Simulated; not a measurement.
# ZnCu2SiS4: unfolded bands, part 2 of 2

Wanted: the spectral function A(k,E) of ZnCu2SiS4 along the parent's path.

DFT, LDA, plane-wave PAW, default files, scalar-relativistic.

So far: The structure; Unfolding onto the small cell.

**2. Unfolding onto the small cell (continued)**

Maxima picked by a test of local sharpness, so broad peaks and shoulders can be missing; peaks within 0.45 eV of a curve's cut are left out. Valence peaks, by row, the first 40 of 43 rows:

```
photon energy (eV)  binding energy (eV)  height (% of the maximum within 13 eV)  main shell  its share (%)
              21.2                8.319                                   25.42        S 3p          86.76
              21.2                7.319                                   48.82       Zn 3d          60.08
              21.2                5.719                                   44.59        S 3p          94.98
              21.2                5.169                                   44.88        S 3p          94.96
              21.2                4.569                                   61.67        S 3p          94.91
              21.2                3.369                                     100        S 3p          88.99
              21.2                1.769                                   55.42       Cu 3d          80.47
              21.2               0.7185                                   53.53        S 3p          70.75
               150                14.62                                   4.011        S 3s          70.66
               150                13.32                                   11.88        S 3s          81.51
               150                8.319                                   8.875       Zn 3d          59.01
               150                7.319                                     100       Zn 3d          97.67
               150                5.769                                   7.426        S 3p          49.23
               150                4.569                                   10.51        S 3p           48.2
               150                3.319                                   28.48       Cu 3d          65.99
               150                1.769                                   83.27       Cu 3d          98.38
              1487                14.62                                      22        S 3s           79.3
              1487                13.32                                    62.7        S 3s          95.09
              1487                8.319                                   15.86       Zn 3d          32.35
              1487                7.269                                     100       Zn 3d          95.62
              1487                5.769                                   10.06        S 3p          44.78
              1487                4.569                                    12.8        S 3p           48.8
              1487                3.319                                   26.98       Cu 3d          54.86
              1487                1.769                                   67.24       Cu 3d          95.96
              5415                14.62                                   125.2        S 3s          80.87
              5415                13.32                                   358.7        S 3s          96.49
              5415                8.319                                   53.28        S 3s          41.96
              5415                7.269                                   86.56       Zn 3d          81.93
              5415                6.119                                   28.86       Zn 4s          44.63
              5415                5.219                                   23.73        S 3p          25.57
              5415                4.619                                   28.06        S 3p           29.5
              5415                3.319                                   30.01        S 3p          42.09
              5415                1.769                                    55.8       Cu 3d          81.85
              9252                14.62                                   125.4        S 3s          80.75
              9252                13.32                                   359.8        S 3s          96.14
              9252                8.319                                   49.49        S 3s          45.15
              9252                7.269                                   43.36       Zn 3d          65.74
              9252                6.119                                   28.93       Zn 4s          54.28
              9252                5.219                                   21.44       Cu 4s          33.91
              9252                4.619                                   24.27       Cu 4s          30.49
```

The intensity has structure finer than the step of the table below, so its rows give means over 2 eV, whole bins alone (the curve runs from -16.5 to 1.46 eV). Peaks (eV: height): Zn L-alpha -7.2: 99.3; Cu L-alpha -1.6: 99.7; S K-beta -3.4: 99.8, -0.8: 41.6; S K-beta, E along x -3.5: 101, -0.5: 39.5; S K-beta, E along y -3.4: 98.3, -0.8: 45.0.

Shapes are the site's partial DOS without matrix elements, which overweights lines from ligand s bands. The intensity by emission energy less the core level's binding energy, zero at the valence-band maximum; means over each step; 7 of 12 lines; values in % of the unpolarised maximum:

```
emission energy less the core level's binding energy (eV)  Zn L-alpha  Cu L-alpha  S K-beta  S K-beta, E along x  S K-beta, E along y  S K-beta, E along z  S L2,3
                                                      -14       0.687       0.521      1.31                 1.25                 1.42                 1.26    39.9
                                                      -12       0.848       0.329     0.879                0.882                0.874                0.882    4.10
                                                      -10        2.60       0.373      2.39                 2.53                 2.19                 2.45  0.0997
                                                       -8        44.9       0.931      16.0                 16.7                 14.5                 16.9    2.37
                                                       -6        20.1        3.31      44.0                 42.0                 45.3                 44.6    1.46
                                                       -4        3.72        18.3      83.7                 85.4                 82.3                 83.5    1.38
                                                       -2        1.39        62.9      33.0                 31.4                 35.2                 32.5    1.25
                                                        0       0.498        24.2      20.8                 22.1                 21.0                 19.2   0.656
```

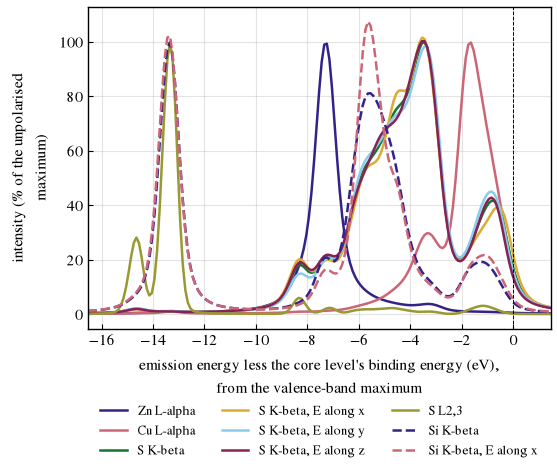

Intensity against emission energy less the core level's binding energy.

Window up to 4.7 eV. Shell moments, by row:

```
element  shell  occupied states an atom  centre of occupied part (eV)  rms width of occupied part (eV)  centre up to the window's top (eV)  rms width up to the window's top (eV)
     Zn     4s                   0.7704                        -7.385                            3.763                              -1.919                                  5.873
     Zn     3d                    9.972                        -7.144                            1.038                              -7.131                                  1.102
     Cu     4s                   0.6163                         -7.45                            4.175                              -2.283                                  6.353
     Cu    4p*                   0.2674                        -2.744                             2.06                               2.623                                  2.626
     Cu     3d                    9.829                        -1.949                            1.372                              -1.898                                  1.456
      S     3s                    1.724                        -12.47                             3.14                              -10.91                                  5.539
      S     3p                    4.829                        -4.072                            2.101                              -3.287                                  3.035
     Si     3s                     1.09                        -10.58                            3.879                              -5.558                                  7.217
     Si     3p                    2.235                         -7.65                            4.251                              -2.334                                  6.291
     Zn    4p*                   0.2598                         -2.68                             1.95                               2.658                                  2.567
```

The spectra weight each projected shell by its atomic cross section (Dirac–Hartree–Slater) and angular factor, for linear light with the analyser at 10° from the polarisation. Broadening, on top of any smearing of the DOS itself: a Gaussian of 0.35 eV and a Lorentzian of 0.1 eV plus 0 times the binding energy (full widths), Fermi edge at 77 K. Curves are cut 10 eV under the photon energy, above any shell that the free atom's threshold puts out of reach, or at the lower edge of the window: 11.2 eV at 21.2 eV, 16.6 eV at 150 eV, 16.6 eV at 1486.7 eV, 16.6 eV at 5414.7 eV and 16.6 eV at 9251.7 eV. A star in tables and legends marks shells that hold the states left over by the projection (1.3 % of the filled ones), a stand-in for orbitals that the files don't project on. Dipole terms alone, which is rough above 3 keV; no background, satellites or final-state effects.

How the area divides among the shells (%):

```
shell  21.2 eV  150 eV  1486.7 eV  5414.7 eV  9251.7 eV
Zn 4s      0.0     0.1        1.0        4.2        6.0
Zn 3d      5.3    30.2       25.0        8.3        3.8
Cu 4s      0.1     0.1        1.2        4.7        6.5
Cu 3d     16.8    52.7       35.2       11.1        5.1
 S 3s      0.0     4.4       23.1       59.6       68.8
 S 3p     76.7    11.4       11.9        7.1        4.4
Si 3s      0.3     0.4        2.0        4.6        5.1
```

States with weight above 0.08 nearest the zero at A of the zone, within the window kept, -8.4 to 5.0 eV (levels that the program groups as degenerate share a row):

```
E (eV)  weight, total
 -1.91           0.38
 -1.77           0.28
 -1.73           0.68
 -1.69           0.56
 -1.51           0.09
 -1.45           0.11
 -1.19           0.80
 -0.47           1.06
 -0.29           1.07
  1.57           0.80
```

At this level the gap is 1.16 eV on the path.

**3. Other settings**

This step: DFT, LDA, plane-wave PAW, default files, scalar-relativistic; changed: total_charge = -1, basis.ecutwfc = "250 eV".

Other settings are tried.

Input file input.yaml:

```yaml
crystal:
  lattice:
    - [7.4374, 0.0, 0.0]
    - [0.0, 6.4001, 0.0]
    - [0.0, 0.0, 6.1394]
  atoms:
    - { symbol: Zn, position: [0.5, 0.65253, 0.34124] }
    - { symbol: Zn, position: [0.0, 0.34747, 0.84124] }
    - { symbol: Cu, position: [0.74741, 0.82574, 0.83723] }
    - { symbol: Cu, position: [0.75259, 0.17426, 0.33723] }
    - { symbol: Cu, position: [0.25259, 0.82574, 0.83723] }
    - { symbol: Cu, position: [0.24741, 0.17426, 0.33723] }
    - { symbol: S, position: [0.76269, 0.8276, 0.4589] }
    - { symbol: S, position: [0.73731, 0.1724, 0.9589] }
    - { symbol: S, position: [0.23731, 0.8276, 0.4589] }
    - { symbol: S, position: [0.26269, 0.1724, 0.9589] }
    - { symbol: S, position: [0.5, 0.3216, 0.4961] }
    - { symbol: S, position: [0.0, 0.6784, 0.9961] }
    - { symbol: S, position: [0.5, 0.6389, 0.9632] }
    - { symbol: S, position: [0.0, 0.3611, 0.4632] }
    - { symbol: Si, position: [0.5, 0.3257, 0.8451] }
    - { symbol: Si, position: [0.0, 0.6743, 0.3451] }
kpoints:
  mp_grid: { grid: [4, 4, 4] }
scf:
  occupations: { method: fermi_dirac, width: 0.02 }
  n_extra_bands: 16
hamiltonian:
  xc: lda
  pseudopotentials: { kind: paw }
output:
  forces: true
  stress: true
  eigenstates:
    kpoints:
      - [0.0, 0.0, 0.0]
      - [0.250596, 0.124503, 0.0]
      - [-0.498808, 0.249006, 0.0]
      - [-0.248212, 0.373509, 0.0]
      - [0.002384, 0.498012, 0.0]
      - [-0.16468, -0.252983, 0.0]
      # [... 10 more points ...]
      - [-0.16468, -0.252983, 0.5]
      - [-0.331744, -0.003978, 0.5]
    e_range: [-9.0, 7.0]
    unfold: { supercell_matrix: [[2, 0, 0], [1, 2, 0], [0, 0, 1]] }
total_charge: -1
basis:
  ecutwfc: "250 eV"
```

Run with:

```
> dft run input.yaml --threads 4 --pin off --max-ram 10240MiB --backend cpu --events-out ev --progress --plain --runs-dir out
```

Numbers of over 12 decimals in the logs are rounded to 6 here.

What it wrote:

```text
Warning: basis.ecutwfc = 250 eV is below the records' recommended 420 eV, and the density's cutoff is lower with it unless basis.ecutrho_ratio is high enough to keep the records' density cutoff: compare with a run at a higher cutoff
[...]
Crystal: 16 atoms, lattice volume = 292.236 Å³
Basis set: ecut = 250 eV, 2625 PW (Γ)
Bands: 95, of which v1, the nominal top of the filled ones, is band 79 counted from 1 (78 counted from 0)
Symmetry: 4 space group operations
[...]
k-points: 27 of 64 (time reversal used)
[...]
SCF iter   1: F=—  HF=-40882.325544 eV  |F-HF|=—  |Δ(HF+E_count)|=         —  Δρ=1.35e-1  dr2=3.78e1  ethr=1.77e-3  ⟨swp⟩=6.1  Hψ=10382  notcnv=0  defer=52
[...]
SCF iter  11: F=-40876.086177 eV  HF=-40876.086177 eV  |F-HF|=1.96e-8  |Δ(HF+E_count)|=   2.58e-8  Δρ=4.11e-6  dr2=4.32e-8  ethr=6.37e-11  ⟨swp⟩=11.2  Hψ=11469  notcnv=0
SCF 1 converged in 11 iterations: F = -40876.086177 eV  dr2 = 4.32e-8
[...]
NSCF: frozen V_eff on 18 k-points
SCF converged after 11 iterations
Free energy (F): -40876.086177 eV
[...]
Internal energy: -40876.083610 eV  (E = F + TS)
E sigma→0 (E₀):  -40876.084894 eV
Entropy (-TS):   -0.002567 eV (-0.160 meV/atom)
Fermi energy:    9.547008 eV
[...]
--- Forces (eV/Å), atoms counted from 1 ---
  atom   1  Zn     0.00000000     0.18089294     0.17610782
  atom   2  Zn     0.00000000    -0.18089294     0.17610782
  atom   3  Cu     0.00595794    -0.00494834    -0.03099235
  atom   4  Cu    -0.00595794     0.00494834    -0.03099235
  atom   5  Cu    -0.00595794    -0.00494834    -0.03099235
  atom   6  Cu     0.00595794     0.00494834    -0.03099235
  atom   7  S     -0.44209250     0.35934557     0.25979399
  atom   8  S      0.44209250    -0.35934557     0.25979399
  atom   9  S      0.44209250     0.35934557     0.25979399
  atom  10  S     -0.44209250    -0.35934557     0.25979399
  atom  11  S      0.00000000    -0.26819645    -0.53507822
  atom  12  S      0.00000000     0.26819645    -0.53507822
  atom  13  S      0.00000000     0.65586023    -0.18201267
  atom  14  S      0.00000000    -0.65586023    -0.18201267
  atom  15  Si     0.00000000    -0.09063684     0.08004586
  atom  16  Si     0.00000000     0.09063684     0.08004586
  max |Σ_I F_I| component: 6.67e-3 eV/Å
--- Stress (GPa, compression-positive) ---
       -0.851262       0.000000       0.000000
        0.000000      -3.434196       0.000000
        0.000000       0.000000      -4.007362
  P = ⅓ Tr σ = -2.7643 GPa (-27.643 kbar)
--- Band table (eV; the first three rows and the last of 27) ---
  k-point 0: bands = [... 75 lower, 7.0679, 7.1527, 7.2941, 8.7215, 9.3215, 9.8944, 10.4566, 10.6799, ... 12 higher]
  k-point 1: bands = [... 75 lower, 6.9245, 7.0852, 7.1740, 9.1598, 9.1965, 10.0058, 10.3840, 10.4297, ... 12 higher]
  k-point 2: bands = [... 75 lower, 6.8513, 7.0005, 7.0005, 9.1408, 9.1408, 10.1677, 10.1677, 10.6392, ... 12 higher]
  k-point 26: bands = [... 75 lower, 6.3007, 6.5134, 6.5134, 10.2094, 10.2094, 10.3931, 10.3931, 10.7555, ... 12 higher]
```

The job ended after 14 s (4 threads of Intel Xeon Platinum 8375C at 2.90GHz (Ice Lake), shared host; peak memory 0.98 GiB).

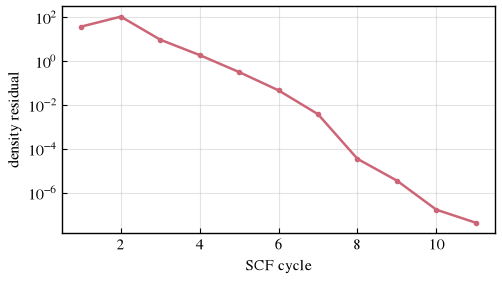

Residual by cycle in this run.

The run finished with changed settings (total_charge = -1 and basis.ecutwfc = "250 eV"); it serves as a test.

Side by side:

```
                    quantity   this run  sound run  difference
            free energy (eV)  -40876.09  -40897.99        21.9
energy at zero smearing (eV)  -40876.08  -40897.99        21.9
           Fermi energy (eV)     9.5470     8.1384        1.41
              pressure (GPa)    -2.7643    -5.1314        2.37
```

One result that differs is the pressure, -2.76 GPa against -5.13 GPa.

**4. Results**

```yaml
least_gap_of_the_main_run_on_its_meshes_and_path: 1.16 eV
valence_top_among_the_solved_points: 0.00 eV, weight 0.56 at (0.00, 0.00, 0.00) of the small cell's zone
conduction_bottom_among_the_solved_points: 1.16 eV, weight 0.68 at (0.00, 0.00, 0.00) of the small cell's zone
weight_of_the_stored_levels_near_the_edges_6_ev_each_way_at_most_held_by_levels_of_under_half_a_state: 60 %, in 20.2 levels a point
strongest_listed_peak_within_13_ev_of_the_zero_at_1486p7_ev: 7.3 eV binding, mostly Zn 3d
strongest_listed_peak_within_13_ev_of_the_zero_at_21p2_ev: 3.4 eV binding, mostly S 3p
zn_3d_centre_of_the_filled_part: -7.14 eV (10.0 states an atom)
```

In words: In ZnCu2SiS4, 12 % of the unfolded weight of the stored levels near the edges (6 eV each way at most) lies in levels of weight 0.8 or more, which follow one band of the small cell, and 60 % in levels under 0.5 (counting the strongest levels, 40 or so a point); close or degenerate levels can share a band's weight without a visible splitting, and the cell has a gap of 1.16 eV. At 21.2 eV the valence spectrum has its highest listed peaks within 10.8 eV at 0.7 eV (S 3p), 1.8 eV (Cu 3d), 3.4 eV (S 3p), 4.6 eV (S 3p) and 7.3 eV (Zn 3d). At 1486.7 eV the valence spectrum has its highest listed peaks within 13 eV at 1.8 eV (Cu 3d), 3.3 eV (Cu 3d) and 7.3 eV (Zn 3d). The shell named is the one with most of the intensity, cross sections included, not always the one with most states there. In the main run, from 1486.7 eV towards hard X-rays the S 3s share grows by 46 points, as its cross section falls more slowly with photon energy than those of the shells it gains on. Semilocal functionals put filled localised shells such as Zn 3d too near the top of the filled states. Semilocal Kohn–Sham gaps are too small. The cell isn't relaxed at this level (forces up to 0.81 eV/Å). The small cell is a construct: the lattice that results if the sites told apart by the superstructure are taken as alike. No such crystal need exist. Point labels of the unfolded spectra are those of the small cell's ideal zone; band tables of other cells use their own zones, and a strained cell shifts the points a little. In an ordered cell, fractional weights come from the new period, which folds the small cell's bands onto each other and mixes them.

[Logs are printed without paths, hosts, clocks, repeated set-up lines and the standing remarks that a program may print on its own settings, such as how far it seeks lower states.]

[Hosts, paths, dates, database ids (printed as entryN), source tags and the programs' standing remarks are cut or masked in the printed files.]

[Maps of the electrostatic potential energy from the program leave out the sawtooth potential of an applied field or a dipole correction, so their vacuum need not be flat; work functions include it.]
